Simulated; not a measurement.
# A point defect in SiC: what the electrons do

Supercell: a = 9.24 Å, b = 9.24 Å, c = 9.24 Å, α = 60.00°, β = 60.00°, γ = 60.00°.

Theory: DFT PBE, scalar-relativistic, plane waves, PAW.

Core electrons are frozen (PAW), so the maps are meaningful between the atoms, not at the nuclei.

### 1. The defect

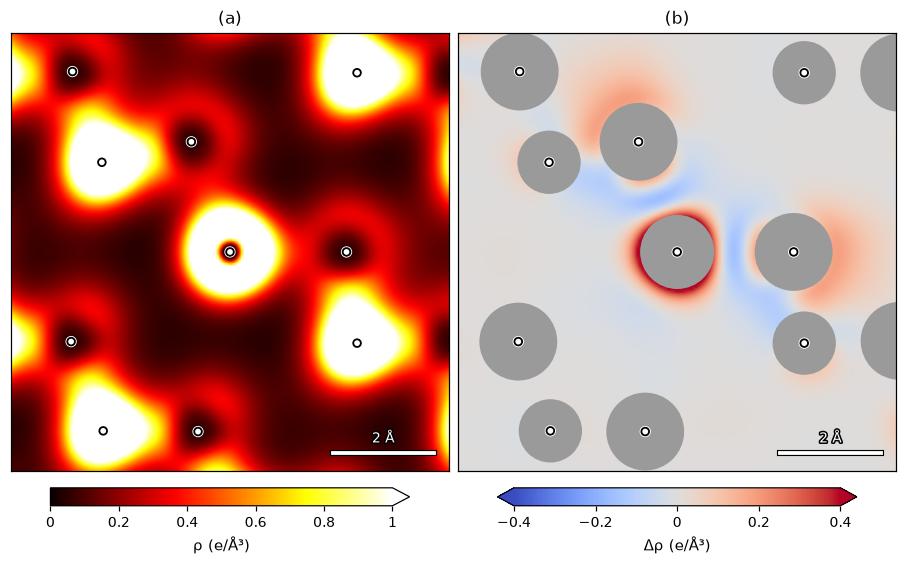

A point defect in SiC, in a 54-site supercell (relaxed): (a) valence pseudo-density and (b) its difference from the perfect crystal, on a plane through the defect site (centre) and two of its neighbours; periodic copies of the defect may show near the edges. Circles mark nuclei; grey discs cover the cores in (b).

Host space group F-43m; k mesh 2×2×2, Gaussian smearing of 0.05 eV; spin-polarised. Periodic copies of the defect are only 9.2 Å apart, so its states may overlap. The defect started at one place with small seeded moments; other sites and spin states weren't tried.

Which defect is it: interstitial Li, Cl on a carbon site or interstitial H?

Cl on a carbon site: the site holds an atom whose density differs from that of its host twins. Counted by group (filled d shells left out), the cell holds 3 valence electrons more than the perfect one, and no moment. The electron count is odd, yet no moment remains: both spins share partly filled bands (by smearing, or filled at some k-points only), which isn't shown to be the ground state.

### 2. States near the Fermi level

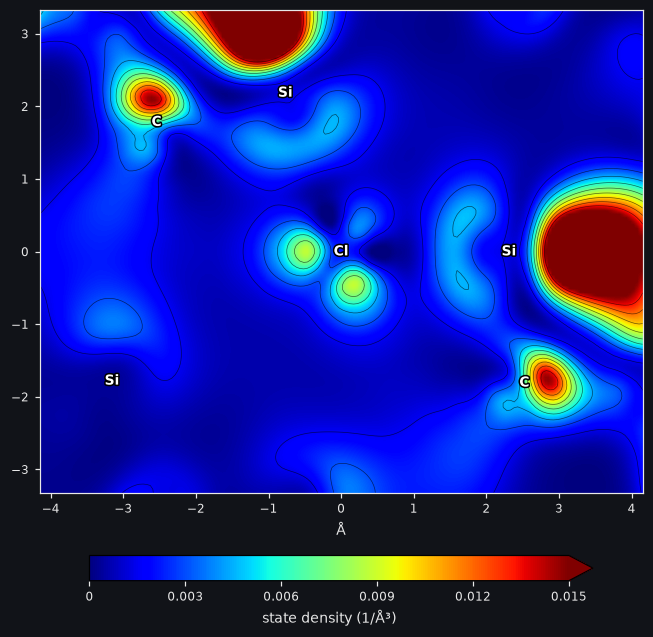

Cl on a carbon site in SiC (54-site supercell, relaxed). Density of the Kohn–Sham states between −0.25 and +0.25 eV from the Fermi level, scaled to one electron: a map on a plane through the defect site (centre) and two of its neighbours; periodic copies of the defect may show near the edges.

Is this a localised defect state, and where does it sit?

The summed density of these states is spread over much of the cell: about 10 % lies on the five atoms within 2.4 Å of the site, out of 54.
- Shares are sums over atomic cells sized by the Bader volumes.
- Projected on a minimal set of atomic orbitals, a measure other than the cells, its character is Si 3p (55 %), C 2s (20 %) and C 2p (15 %).
- The window holds 2.5 one-electron states a cell.
- The perfect supercell's gap on this k mesh is 1.4 eV (semilocal functionals narrow gaps, and a coarse mesh can miss the band edges).
- The defect cell has no gap at its Fermi level, and these states belong to a host band.

### 3. Changing the charge

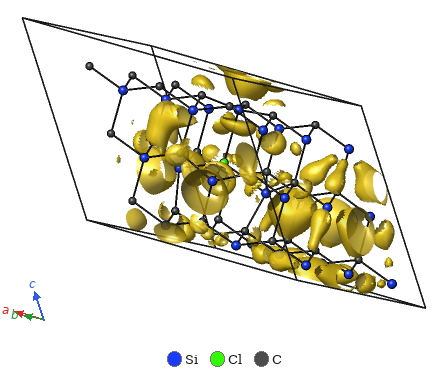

Cl on a carbon site in SiC (54-site supercell, charge +1 at the neutral defect's positions). Change of density from the neutral defect, for each electron removed, positive where density is lost: yellow surfaces at +0.004, none at −0.004 1/Å³, in the supercell (defect at the centre) seen at an oblique angle (the regions close to the nuclei are left out). Cores are masked to 0.8 Å (Si), 0.7 Å (Cl) and 0.6 Å (C).

Host space group F-43m; k mesh 2×2×2, Gaussian smearing of 0.05 eV; spin-polarised; the charge is compensated by a uniform background, with no correction for the cell's size. Periodic copies of the defect are only 9.2 Å apart, so its states may overlap. The defect started at one place with small seeded moments; other sites and spin states weren't tried.

Does the defect hold the charge?

The map is the change of the whole density, so it holds the host's screening as well as the carrier: about 10 % of it stands above the even share that like atoms far from the site hold, and about 10 % lies on the five atoms within 2.4 Å of the site, out of 54. Shares are sums over atomic cells sized by the Bader volumes. Neither charge state keeps a moment in this calculation; in the one with an odd electron count both spins share partly filled bands, which isn't shown to be the ground state. The neutral cell has no gap at its Fermi level: its highest electrons sit in a partly filled band, so moments needn't be whole; PBE's narrow gaps, its spreading of carriers and the small cell can add to this.

Run times: 4.4 min (neutral defect), 2.7 s (perfect supercell), 24 s (state densities) and 4.1 min (charged defect), on 4 threads of Intel(R) Xeon(R) Platinum 8488C (Sapphire Rapids), on a shared host.
